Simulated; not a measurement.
# Counting the atoms in a cell of SnO₂

SnO₂ (space group Fm3̄m, No. 225), with a = 5.083 Å. The picture shows the structure after relaxing cell and atoms with PBEsol.

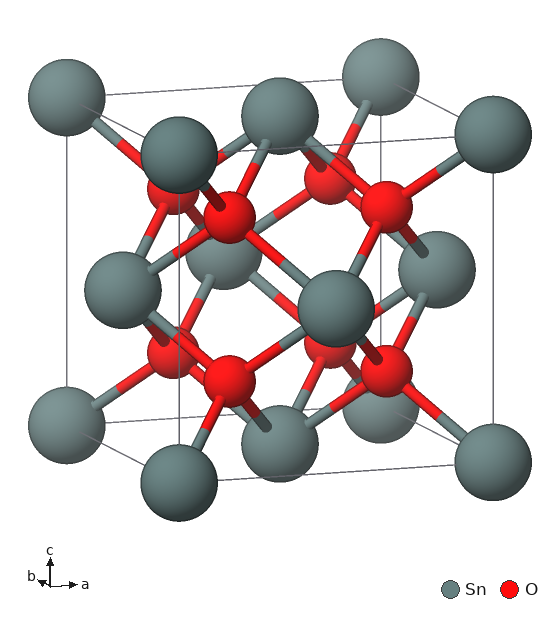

The picture shows more atoms than one cell owns: a corner is shared by eight cells, an edge by four and a face by two. That gives:

```
element        place  drawn  share of each  atoms
     Sn  at a corner      8            1/8      1
     Sn    on a face      6            1/2      3
      O       inside      8              1      8
```

So the cell holds 4 Sn and 8 O, which is four formula units of SnO₂.

Its volume is 131.33 Å³ and the atoms in it weigh 602.83 u, so the density is 602.83 × 1.6605 / 131.33 = 7.62 g/cm³.

SnO₂ normally takes another structure (P4₂/mnm).

The run (cell relaxation, PBEsol, SnO2, 3 atoms, k-mesh 14×14×14, cutoff 600 eV) took 6.1 s on 4 threads of Arm Neoverse V1, shared host.
